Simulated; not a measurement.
# Cl vacancy in Na₂CdCl₄: how the atoms around it move

A Cl vacancy in Na₂CdCl₄, a crystal with space group Pbam: charge state +1, in a supercell of 27 atoms. The atoms were relaxed with PBEsol.

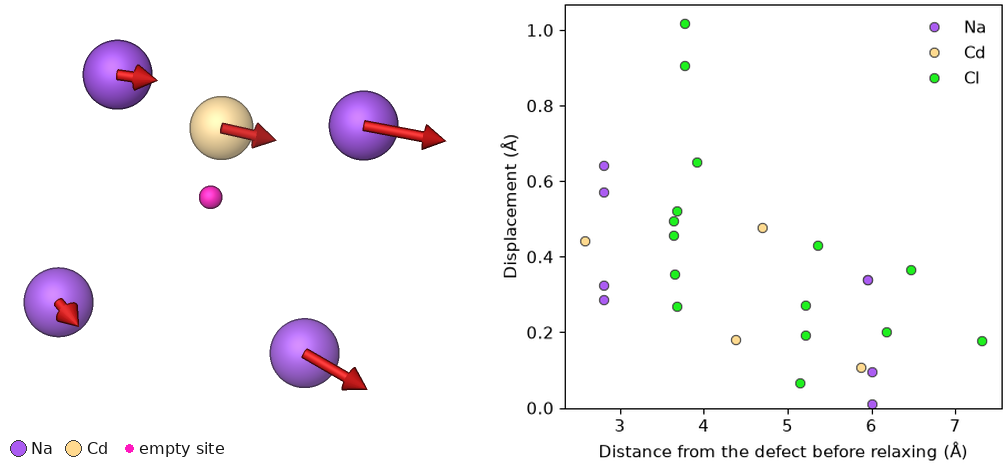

Left: the surroundings of the defect before relaxing, with arrows 2 times as long as the displacements. Right: how far each atom moves.

The nearest neighbours of the empty site are one Cd and four Na. Some of them move toward it and others away: Cd from 2.58 Å to 2.68 Å; Na from 2.80–2.81 Å to 2.69–3.33 Å. Most of their motion is sideways. Three Cl from farther out come as near as that, 2.86–3.41 Å away. The largest displacement is 1.02 Å; beyond 3.5 Å, half the shortest distance between a defect and its periodic image, no atom moves by more than 1.02 Å.

Run time: 30 s on 2 threads of Arm Neoverse V2, shared host (relaxation of atoms, PBEsol, Na8Cd4Cl15, 27 atoms, charge +1, k-mesh 1×1×1, cutoff 420 eV).
